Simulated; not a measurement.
# AgO: energies, forces and stress near the listed structure

A set of self-consistent runs on AgO under further strains and shifts, swapped elements, to map its energy surface near the listed cell.

Computed with an electronic-structure code (DFT PBE, scalar-relativistic, plane waves, PAW, unless a step's input says otherwise).

1 further run of the same task is left out (set aside as unsound or not needed).

## Step 1: The structure to begin with

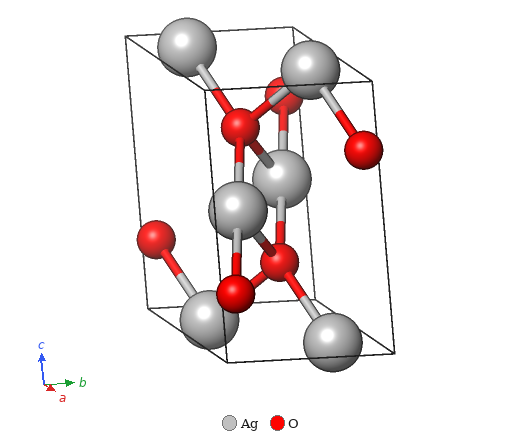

Start, viewed slightly off an axis; silver light grey, oxygen red. Atoms on the faces are drawn again on the opposite ones. The cell drawn here is the conventional one.

As a file:

```
CELL_PARAMETERS angstrom
2.92600 -1.73900 0.00000
2.92600 1.73900 0.00000
-1.65238 0.00000 5.24067
ATOMIC_POSITIONS crystal
Ag 0.00000 0.50000 0.00000
Ag 0.50000 0.00000 0.50000
O 0.91600 0.08400 0.25000
O 0.08400 0.91600 0.75000
```

The structure comes from the Crystallography Open Database.

## Step 2: One element swapped, cell strained: Ag → Zr, first probe

The change: Zr takes all sites of Ag, and lengths are scaled by 1.085 as a first guess of the size; strain xx, yy, zz, yz, xz, xy = +0.4, +0.4, +0.4, +0.0, +0.0, +0.0 %.

Input file input.yaml:

```yaml
crystal:
  lattice:
    - [3.1874564048, -1.8943905291, 0.0]
    - [3.1874564048, 1.8943905291, 0.0]
    - [-1.8000304902, 0.0, 5.7089566497]
  atoms:
    - { symbol: Zr, position: [0.0, 0.5, 0.0] }
    - { symbol: Zr, position: [0.5, 0.0, 0.5] }
    - { symbol: O, position: [0.916, 0.084, 0.25] }
    - { symbol: O, position: [0.084, 0.916, 0.75] }
basis:
  ecutwfc: 420
kpoints:
  mp_grid: { grid: [6, 6, 4] }
hamiltonian:
  xc: pbe
scf:
  occupations: { method: gaussian, width: 0.1 }
output:
  forces: true
  stress: true
  eigenvalues: true
```

Run with:

```bash
$ dft run input.yaml --threads 1 --pin off --max-ram 1331MiB --backend cpu --events-out ev --progress --plain --runs-dir out
```

The log of the run:

```text
Warning: RAYON_NUM_THREADS=1 ignored (pool sized by the plan → 1); use --threads N
Engine: dft, x86_64-unknown-linux-gnu
Pseudopotentials: kind: paw
Pseudopotential: Zr, paw, valence charge 12, recommended cutoff 420 eV (normal), Zr.paw
Pseudopotential: O, paw, valence charge 6, recommended cutoff 420 eV (normal), O.paw
Functional definition: PBE
  parameter kappa = 0.804
  parameter beta = 0.06672455060314922
  exchange = pbe_x(kappa = kappa, mu = beta*pi^2/3)
  correlation = pbe_c(beta = beta)
Crystal: 4 atoms, lattice volume = 68.945 Å³
Basis set: ecut = 420 eV, 1363 PW (Γ), exchange–correlation on 50×50×90 points (8 copies of the dense FFT grid, shifted against one another)
Bands: 22, of which v1, the nominal top of the filled ones, is band 18 counted from 1 (17 counted from 0)
Symmetry: 4 space group operations
Space group: C2/c (ITA 15), of the structure as read, at distance tolerance 4.1e-5 Å
k-points: 47 of 144
Non-local potential: Zr, projectors of the file, l = 0: 3, l = 1: 2, l = 2: 2, l = 3: 2
Non-local potential: O, projectors of the file, l = 0: 2, l = 1: 2, l = 2: 1
PAW form: soft (Blöchl's): semilocal exchange-correlation on the pseudo side does not see the compensation charge
PAW one-centre angular grid: Zr, 590 points (default); XC on 64 Gauss nodes
PAW one-centre angular grid: O, 110 points (default); XC on 64 Gauss nodes
Initial density: superposition of atomic densities (neutral atoms: chi_scale 0, normalization atom), corrected by the library's trained network
Initial wavefunctions: pseudopotential atomic-orbital guess
Functional: x = pbe(κ = 0.804, μ = 0.2195149727645171), c = pbe(β = 0.06672455060314922)
SCF iter   1: F=—  HF=-9504.488225 eV  |F-HF|=—  |Δ(HF+E_count)|=         —  Δρ=1.01e-2  dr2=6.37e-2  ethr=1.77e-3  ⟨swp⟩=4.1  Hψ=3930  notcnv=0
preconditioner: auto → Kerker (q_TF=auto, 2.448 Å⁻¹)  [metal: Δε(μ)=0.013 eV  Ē_g=8.219 eV  σ=0.100 eV  W_gap=0.07  n_scr=20 (ndim 8)  ℏωp=20.0 eV  f_vac=0.000  D(μ)=4.87/eV (n_scr^D=56)]
SCF iter   2: F=—  HF=-9504.480254 eV  |F-HF|=—  |Δ(HF+E_count)|=   7.97e-3  Δρ=4.94e-3  dr2=1.02e-2  ethr=1.77e-4  ⟨swp⟩=2.1  Hψ=1747  notcnv=0
SCF iter   3: F=—  HF=-9504.479727 eV  |F-HF|=—  |Δ(HF+E_count)|=   5.27e-4  Δρ=2.57e-3  dr2=3.20e-3  ethr=2.84e-5  ⟨swp⟩=2.0  Hψ=1316  notcnv=0
SCF iter   4: F=—  HF=-9504.480015 eV  |F-HF|=—  |Δ(HF+E_count)|=   2.89e-4  Δρ=9.18e-4  dr2=4.84e-4  ethr=8.89e-6  ⟨swp⟩=1.1  Hψ=1041  notcnv=0
SCF iter   5: F=—  HF=-9504.480048 eV  |F-HF|=—  |Δ(HF+E_count)|=   3.23e-5  Δρ=1.57e-4  dr2=2.11e-5  ethr=1.34e-6  ⟨swp⟩=2.4  Hψ=1356  notcnv=0
SCF iter   6: F=—  HF=-9504.480065 eV  |F-HF|=—  |Δ(HF+E_count)|=   1.80e-5  Δρ=2.07e-5  dr2=3.37e-7  ethr=5.86e-8  ⟨swp⟩=2.8  Hψ=1654  notcnv=0
SCF iter   7: F=-9504.480066 eV  HF=-9504.480066 eV  |F-HF|=1.80e-9  |Δ(HF+E_count)|=   1.35e-8  Δρ=3.56e-6  dr2=8.72e-9  ethr=2.78e-10  ⟨swp⟩=5.0  Hψ=4446  notcnv=0
SCF 1 converged in 7 iterations: F = -9504.480066 eV  dr2 = 8.72e-9
SCF converged after 7 iterations
Free energy (F): -9504.480066 eV
Harris-Foulkes:  -9504.480066 eV  (|F-HF|=1.80e-9)
Internal energy: -9504.455721 eV  (E = F + TS)
E sigma→0 (E₀):  -9504.467893 eV
Entropy (-TS):   -0.024345 eV (-6.086 meV/atom)
Fermi energy:    11.729775 eV
--- Per-component energies (eV) ---
  E_band       = -261.450565
  E_kinetic    = 1001.471950
  E_local      = -2042.886596  (includes V_loc(G=0)·N_el)
  E_nonlocal   = 254.511581
  E_hartree    = 659.385323
  E_xc         = -466.339260
  E_vxc        = -564.039730  (∫ρ·V_xc dr)
  E_paw        = -6221.929212  (= ΣΔE_a)
  E_vpaw       = -229.283264  (= ΣTr[D̂ρ^β])
  E_aug_tail   = 0.004783  (compensation charges beyond the density's cutoff)
  E_ewald      = -2688.674289
  E_smearing   = -0.024345  (= −TS)
  E_closure    = 0.000000  (closes the sum)
  Σ components = -9504.480066   (vs F -9504.480066, Δ=0.00e0)
--- Forces (eV/Å), atoms counted from 1 ---
  atom   1  Zr     0.00000000     0.00000000    -0.00000000
  atom   2  Zr     0.00000000    -0.00000000     0.00000000
  atom   3  O      0.00000000    -0.62809907     0.00000000
  atom   4  O     -0.00000000     0.62809907    -0.00000000
  max |Σ_I F_I| component: 3.16e-30 eV/Å
--- Stress (GPa, compression-positive) ---
      -27.378071       0.000000       2.314808
        0.000000     -10.348935       0.000000
        2.314808       0.000000     -22.466458
  P = ⅓ Tr σ = -20.0645 GPa (-200.645 kbar)
--- Band table (eV; the first three rows and the last of 47) ---
  k-point 0: bands = ["-38.5326", "-38.4950", "-16.8083", "-16.5236", "-16.5058", "-16.3632", "-16.3200", "-16.3161", "-7.8528", "-6.9420", "4.6894", "5.7469", "6.2952", "7.3976", "7.5296", "7.8761", "9.4056", "10.6583", "11.4251", "11.4441", "12.1264", "13.0581"]
  k-point 1: bands = ["-38.5271", "-38.5005", "-16.7471", "-16.5217", "-16.5060", "-16.4288", "-16.3215", "-16.3195", "-7.7213", "-7.0783", "5.0326", "5.8996", "6.3498", "7.1640", "7.1960", "7.3533", "9.8249", "10.8519", "11.6298", "11.6550", "12.2433", "12.7898"]
  k-point 2: bands = ["-38.5138", "-38.5138", "-16.5969", "-16.5969", "-16.5068", "-16.5068", "-16.3224", "-16.3224", "-7.4021", "-7.4021", "5.9513", "5.9513", "6.2542", "6.2542", "7.0835", "7.0835", "10.6149", "10.6149", "11.9408", "11.9408", "12.1312", "12.1312"]
  k-point 46: bands = ["-38.4988", "-38.4988", "-16.7064", "-16.7064", "-16.5173", "-16.5173", "-16.4205", "-16.4205", "-7.2852", "-7.2852", "5.7766", "5.7766", "6.5043", "6.5043", "6.6272", "6.6272", "11.4404", "11.4404", "12.1505", "12.1505", "13.3185", "13.3185"]
```

It took 7.5 s on 1 thread of an x86-64 CPU, shared host; peak memory 0.38 GiB.

## Step 3: Substitution of an element, cell strained: Ag → Zr

input.yaml: that of step 2 with these lines changed.

```diff
@@ -13,3 +13,3 @@
 kpoints:
-  mp_grid: { grid: [6, 6, 4] }
+  mp_grid: { grid: [14, 14, 8] }
 hamiltonian:
```

Run with:

```bash
$ dft run input.yaml --threads 1 --pin off --max-ram 1331MiB --backend cpu --events-out ev --progress --plain --runs-dir out
```

The log of the run:

```text
Warning: RAYON_NUM_THREADS=1 ignored (pool sized by the plan → 1); use --threads N
Engine: dft, x86_64-unknown-linux-gnu
Pseudopotentials: kind: paw
Pseudopotential: Zr, paw, valence charge 12, recommended cutoff 420 eV (normal), Zr.paw
Pseudopotential: O, paw, valence charge 6, recommended cutoff 420 eV (normal), O.paw
Functional definition: PBE
  parameter kappa = 0.804
  parameter beta = 0.06672455060314922
  exchange = pbe_x(kappa = kappa, mu = beta*pi^2/3)
  correlation = pbe_c(beta = beta)
Crystal: 4 atoms, lattice volume = 68.945 Å³
Basis set: ecut = 420 eV, 1363 PW (Γ), exchange–correlation on 50×50×90 points (8 copies of the dense FFT grid, shifted against one another)
Bands: 22, of which v1, the nominal top of the filled ones, is band 18 counted from 1 (17 counted from 0)
Symmetry: 4 space group operations
Space group: C2/c (ITA 15), of the structure as read, at distance tolerance 4.1e-5 Å
k-points: 429 of 1568
Non-local potential: Zr, projectors of the file, l = 0: 3, l = 1: 2, l = 2: 2, l = 3: 2
Non-local potential: O, projectors of the file, l = 0: 2, l = 1: 2, l = 2: 1
PAW form: soft (Blöchl's): semilocal exchange-correlation on the pseudo side does not see the compensation charge
PAW one-centre angular grid: Zr, 590 points (default); XC on 64 Gauss nodes
PAW one-centre angular grid: O, 110 points (default); XC on 64 Gauss nodes
Initial density: superposition of atomic densities (neutral atoms: chi_scale 0, normalization atom), corrected by the library's trained network
Initial wavefunctions: pseudopotential atomic-orbital guess
Functional: x = pbe(κ = 0.804, μ = 0.2195149727645171), c = pbe(β = 0.06672455060314922)
SCF iter   1: F=—  HF=-9504.485085 eV  |F-HF|=—  |Δ(HF+E_count)|=         —  Δρ=9.77e-3  dr2=5.87e-2  ethr=1.77e-3  ⟨swp⟩=4.1  Hψ=36025  notcnv=0
preconditioner: auto → Kerker (q_TF=auto, 2.448 Å⁻¹)  [metal: Δε(μ)=0.001 eV  Ē_g=8.233 eV  σ=0.100 eV  W_gap=0.01  n_scr=20 (ndim 8)  ℏωp=20.0 eV  f_vac=0.000  D(μ)=5.02/eV (n_scr^D=60)]
SCF iter   2: F=—  HF=-9504.477728 eV  |F-HF|=—  |Δ(HF+E_count)|=   7.36e-3  Δρ=4.78e-3  dr2=9.36e-3  ethr=1.63e-4  ⟨swp⟩=2.1  Hψ=15699  notcnv=0
SCF iter   3: F=—  HF=-9504.477308 eV  |F-HF|=—  |Δ(HF+E_count)|=   4.20e-4  Δρ=2.49e-3  dr2=2.86e-3  ethr=2.60e-5  ⟨swp⟩=2.0  Hψ=12013  notcnv=0
SCF iter   4: F=—  HF=-9504.477647 eV  |F-HF|=—  |Δ(HF+E_count)|=   3.39e-4  Δρ=8.35e-4  dr2=3.84e-4  ethr=7.95e-6  ⟨swp⟩=1.4  Hψ=9934  notcnv=0
SCF iter   5: F=—  HF=-9504.477688 eV  |F-HF|=—  |Δ(HF+E_count)|=   4.12e-5  Δρ=1.37e-4  dr2=1.61e-5  ethr=1.07e-6  ⟨swp⟩=2.6  Hψ=13523  notcnv=0
SCF iter   6: F=—  HF=-9504.477705 eV  |F-HF|=—  |Δ(HF+E_count)|=   1.69e-5  Δρ=1.90e-5  dr2=2.83e-7  ethr=4.48e-8  ⟨swp⟩=2.7  Hψ=14601  notcnv=0
SCF iter   7: F=-9504.477705 eV  HF=-9504.477705 eV  |F-HF|=1.89e-9  |Δ(HF+E_count)|=   2.24e-8  Δρ=3.34e-6  dr2=7.47e-9  ethr=2.78e-10  ⟨swp⟩=4.9  Hψ=40192  notcnv=0
SCF 1 converged in 7 iterations: F = -9504.477705 eV  dr2 = 7.47e-9
SCF converged after 7 iterations
Free energy (F): -9504.477705 eV
Harris-Foulkes:  -9504.477705 eV  (|F-HF|=1.89e-9)
Internal energy: -9504.452693 eV  (E = F + TS)
E sigma→0 (E₀):  -9504.465199 eV
Entropy (-TS):   -0.025012 eV (-6.253 meV/atom)
Fermi energy:    11.731537 eV
--- Per-component energies (eV) ---
  E_band       = -261.504900
  E_kinetic    = 1001.461944
  E_local      = -2042.812732  (includes V_loc(G=0)·N_el)
  E_nonlocal   = 254.502467
  E_hartree    = 659.326636
  E_xc         = -466.339122
  E_vxc        = -564.039075  (∫ρ·V_xc dr)
  E_paw        = -6221.922379  (= ΣΔE_a)
  E_vpaw       = -229.275506  (= ΣTr[D̂ρ^β])
  E_aug_tail   = 0.004782  (compensation charges beyond the density's cutoff)
  E_ewald      = -2688.674289
  E_smearing   = -0.025012  (= −TS)
  E_closure    = 0.000000  (closes the sum)
  Σ components = -9504.477705   (vs F -9504.477705, Δ=0.00e0)
--- Forces (eV/Å), atoms counted from 1 ---
  atom   1  Zr     0.00000000     0.00000000    -0.00000000
  atom   2  Zr     0.00000000    -0.00000000     0.00000000
  atom   3  O      0.00000000    -0.62220139     0.00000000
  atom   4  O     -0.00000000     0.62220139    -0.00000000
  max |Σ_I F_I| component: 6.31e-30 eV/Å
--- Stress (GPa, compression-positive) ---
      -27.070104       0.000000       2.263784
        0.000000     -10.659851       0.000000
        2.263784       0.000000     -22.430853
  P = ⅓ Tr σ = -20.0536 GPa (-200.536 kbar)
--- Band table (eV; the first three rows and the last of 429) ---
  k-point 0: bands = ["-38.5325", "-38.4948", "-16.8108", "-16.5223", "-16.5016", "-16.3630", "-16.3212", "-16.3171", "-7.8571", "-6.9466", "4.6878", "5.7452", "6.2900", "7.3946", "7.5235", "7.8728", "9.4037", "10.6562", "11.4269", "11.4438", "12.1271", "13.0622"]
  k-point 1: bands = ["-38.5311", "-38.4963", "-16.7950", "-16.5217", "-16.5016", "-16.3801", "-16.3216", "-16.3182", "-7.8230", "-6.9821", "4.7754", "5.7847", "6.3082", "7.3342", "7.4738", "7.6599", "9.5300", "10.7185", "11.4866", "11.4951", "12.1765", "13.1586"]
  k-point 2: bands = ["-38.5270", "-38.5004", "-16.7498", "-16.5214", "-16.5018", "-16.4280", "-16.3226", "-16.3202", "-7.7256", "-7.0828", "5.0309", "5.8977", "6.3446", "7.1621", "7.1925", "7.3477", "9.8229", "10.8497", "11.6298", "11.6568", "12.2432", "12.7894"]
  k-point 428: bands = ["-38.4987", "-38.4987", "-16.7056", "-16.7056", "-16.5163", "-16.5163", "-16.4220", "-16.4220", "-7.2896", "-7.2896", "5.7750", "5.7750", "6.5016", "6.5016", "6.6222", "6.6222", "11.4381", "11.4381", "12.1499", "12.1499", "13.3194", "13.3194"]
```

It took 60 s on 1 thread of an x86-64 CPU, shared host; peak memory 0.74 GiB.

## Step 4: A change within a subgroup

The change: strain xx, yy, zz, yz, xz, xy = -1.8, +4.4, -1.3, -0.2, +2.2, +2.3 %; atoms moved by 0.15 Å root mean square, at most 0.23 Å.

Input file input.yaml:

```yaml
crystal:
  lattice:
    - [2.83261591, -1.74990761, 0.06798995]
    - [2.91153173, 1.88268949, 0.06092961]
    - [-1.5064746765, -0.0481310623, 5.137816373]
  atoms:
    - { symbol: Ag, position: [0.0005982568, 0.5050893436, -0.0251322827] }
    - { symbol: Ag, position: [0.5041338277, -0.0035890015, 0.4879290243] }
    - { symbol: O, position: [0.900879696, 0.0538423182, 0.2765233262] }
    - { symbol: O, position: [0.0943887583, 0.9446578785, 0.7606818403] }
basis:
  ecutwfc: 420
kpoints:
  mp_grid: { grid: [12, 12, 8] }
hamiltonian:
  xc: pbe
scf:
  occupations: { method: gaussian, width: 0.1 }
output:
  forces: true
  stress: true
  eigenvalues: true
```

Run with:

```bash
$ dft run input.yaml --threads 1 --pin off --max-ram 1331MiB --backend cpu --events-out ev --progress --plain --runs-dir out
```

The log of the run:

```text
Warning: RAYON_NUM_THREADS=1 ignored (pool sized by the plan → 1); use --threads N
Engine: dft, x86_64-unknown-linux-gnu
Pseudopotentials: kind: paw
Pseudopotential: Ag, paw, valence charge 19, recommended cutoff 420 eV (normal), Ag.paw
Pseudopotential: O, paw, valence charge 6, recommended cutoff 420 eV (normal), O.paw
Functional definition: PBE
  parameter kappa = 0.804
  parameter beta = 0.06672455060314922
  exchange = pbe_x(kappa = kappa, mu = beta*pi^2/3)
  correlation = pbe_c(beta = beta)
Crystal: 4 atoms, lattice volume = 53.929 Å³
Basis set: ecut = 420 eV, 1057 PW (Γ), exchange–correlation on 48×48×72 points (8 copies of the dense FFT grid, shifted against one another)
Bands: 30, of which v1, the nominal top of the filled ones, is band 25 counted from 1 (24 counted from 0)
Symmetry: 1 space group operations
Space group: P1 (ITA 1), of the structure as read, at distance tolerance 3.8e-5 Å
k-points: 580 of 1152 (time reversal used)
Non-local potential: Ag, projectors of the file, l = 0: 3, l = 1: 2, l = 2: 2, l = 3: 1
Non-local potential: O, projectors of the file, l = 0: 2, l = 1: 2, l = 2: 1
PAW form: soft (Blöchl's): semilocal exchange-correlation on the pseudo side does not see the compensation charge
PAW one-centre angular grid: Ag, 590 points (default); XC on 64 Gauss nodes
PAW one-centre angular grid: O, 110 points (default); XC on 64 Gauss nodes
Initial density: superposition of atomic densities (neutral atoms: chi_scale 0, normalization atom), corrected by the library's trained network
Initial wavefunctions: pseudopotential atomic-orbital guess
Functional: x = pbe(κ = 0.804, μ = 0.2195149727645171), c = pbe(β = 0.06672455060314922)
SCF iter   1: F=—  HF=-16310.749706 eV  |F-HF|=—  |Δ(HF+E_count)|=         —  Δρ=7.48e-3  dr2=1.78e-2  ethr=1.77e-3  ⟨swp⟩=4.9  Hψ=59086  notcnv=0
preconditioner: auto → Kerker (q_TF=auto, 2.694 Å⁻¹)  [metal: Δε(μ)=0.003 eV  Ē_g=10.890 eV  σ=0.100 eV  W_gap=0.02  n_scr=20 (ndim 8)  ℏωp=29.5 eV  f_vac=0.002  D(μ)=1.92/eV (n_scr^D=18)]
SCF iter   2: F=—  HF=-16310.749370 eV  |F-HF|=—  |Δ(HF+E_count)|=   3.36e-4  Δρ=3.43e-3  dr2=4.36e-3  ethr=3.56e-5  ⟨swp⟩=2.5  Hψ=28648  notcnv=0
SCF iter   3: F=—  HF=-16310.748608 eV  |F-HF|=—  |Δ(HF+E_count)|=   7.62e-4  Δρ=5.43e-4  dr2=2.93e-4  ethr=8.71e-6  ⟨swp⟩=1.9  Hψ=26004  notcnv=0
SCF iter   4: F=—  HF=-16310.748592 eV  |F-HF|=—  |Δ(HF+E_count)|=   1.62e-5  Δρ=2.27e-4  dr2=4.99e-5  ethr=5.86e-7  ⟨swp⟩=1.0  Hψ=17127  notcnv=0
SCF iter   5: F=—  HF=-16310.748559 eV  |F-HF|=—  |Δ(HF+E_count)|=   3.31e-5  Δρ=7.24e-5  dr2=3.87e-6  ethr=9.98e-8  ⟨swp⟩=2.4  Hψ=26475  notcnv=0
SCF iter   6: F=—  HF=-16310.748559 eV  |F-HF|=—  |Δ(HF+E_count)|=   2.59e-7  Δρ=3.38e-5  dr2=8.03e-7  ethr=7.74e-9  ⟨swp⟩=2.3  Hψ=29032  notcnv=0
SCF iter   7: F=-16310.748559 eV  HF=-16310.748559 eV  |F-HF|=1.96e-8  |Δ(HF+E_count)|=   2.00e-8  Δρ=9.37e-6  dr2=9.33e-8  ethr=2.00e-10  ⟨swp⟩=4.3  Hψ=72180  notcnv=0
SCF 1 converged in 7 iterations: F = -16310.748559 eV  dr2 = 9.33e-8
SCF converged after 7 iterations
Free energy (F): -16310.748559 eV
Harris-Foulkes:  -16310.748559 eV  (|F-HF|=1.96e-8)
Internal energy: -16310.738947 eV  (E = F + TS)
E sigma→0 (E₀):  -16310.743753 eV
Entropy (-TS):   -0.009612 eV (-2.403 meV/atom)
Fermi energy:    11.845813 eV
--- Per-component energies (eV) ---
  E_band       = -610.634952
  E_kinetic    = 1397.790714
  E_local      = -5676.917701  (includes V_loc(G=0)·N_el)
  E_nonlocal   = 258.760542
  E_hartree    = 2477.032269
  E_xc         = -514.338181
  E_vxc        = -654.157793  (∫ρ·V_xc dr)
  E_paw        = -8117.674904  (= ΣΔE_a)
  E_vpaw       = -890.178797  (= ΣTr[D̂ρ^β])
  E_aug_tail   = 0.005337  (compensation charges beyond the density's cutoff)
  E_ewald      = -6135.397021
  E_smearing   = -0.009612  (= −TS)
  E_closure    = 0.000000  (closes the sum)
  Σ components = -16310.748559   (vs F -16310.748559, Δ=0.00e0)
--- Forces (eV/Å), atoms counted from 1 ---
  atom   1  Ag     0.54719363     0.98399717     1.80439297
  atom   2  Ag    -0.79730053    -0.13422935     1.75443212
  atom   3  O      0.59941167     0.16076010    -1.91495865
  atom   4  O     -0.34929213    -1.01054498    -1.64391193
  max |Σ_I F_I| component: 4.55e-5 eV/Å
--- Stress (GPa, compression-positive) ---
        5.547218       2.009675       1.867932
        2.009674       8.134826       2.273246
        1.867938       2.273244      10.997969
  P = ⅓ Tr σ = 8.2267 GPa (82.267 kbar)
--- Band table (eV; the first three rows and the last of 580) ---
  k-point 0: bands = ["-79.7906", "-79.2552", "-43.3889", "-43.3715", "-43.0151", "-42.9133", "-42.7030", "-42.6055", "-6.8099", "-5.7173", "4.7506", "5.2661", "6.0934", "7.4826", "7.7094", "7.9318", "7.9501", "8.1161", "8.6725", "8.9758", "9.2664", "9.4962", "10.6137", "10.7514", "11.7730", "13.0882", "13.4663", "17.1162", "19.9773", "23.9007"]
  k-point 1: bands = ["-79.7906", "-79.2552", "-43.3889", "-43.3714", "-43.0151", "-42.9134", "-42.7030", "-42.6055", "-6.7761", "-5.7619", "4.8482", "5.3052", "6.1035", "7.4085", "7.6730", "7.9126", "7.9535", "8.0596", "8.6113", "8.9291", "9.3737", "9.6011", "10.4191", "10.6710", "11.8917", "13.0490", "13.6250", "16.9425", "20.3317", "23.9814"]
  k-point 2: bands = ["-79.7906", "-79.2552", "-43.3888", "-43.3712", "-43.0149", "-42.9137", "-42.7031", "-42.6055", "-6.6799", "-5.8841", "5.1086", "5.4240", "6.1241", "7.2039", "7.5544", "7.7540", "7.9907", "8.0599", "8.5007", "8.8431", "9.5006", "9.7063", "10.2884", "10.5083", "11.9779", "12.9346", "14.0868", "16.5281", "21.2483", "24.1959"]
  k-point 579: bands = ["-79.7896", "-79.2543", "-43.4084", "-43.3694", "-43.0192", "-42.9179", "-42.7112", "-42.6140", "-6.1586", "-5.9412", "5.8152", "6.2551", "6.4246", "6.7090", "6.8127", "7.3038", "8.0695", "8.2343", "8.5636", "8.7266", "9.4824", "9.8128", "10.3184", "10.6617", "11.1170", "11.3940", "17.3120", "17.7713", "19.3989", "19.8392"]
```

Run time: 2.1 min. Hardware: 1 thread of an x86-64 CPU, shared host; peak memory 0.97 GiB.

## Step 5: Summary of results

| step | case | energy (meV/atom) | pressure (GPa) | largest force (eV/Å) | gap on the mesh (eV) |
| --- | --- | --- | --- | --- | --- |
| 3 | substitution of an element, cell strained: Ag → Zr | n/a | -20.1 | 0.62 | 0.00 |
| 4 | a change within a subgroup | +0.0 | 8.2 | 2.13 | 0.00 |

Energies are counted from step 4, with the smearing taken to zero. Other atoms or functionals have another zero of energy (n/a). A gap of 0.00 means none on the mesh at this level.

Spin polarisation is off in the runs that give these values; a magnetic solution could lie lower.
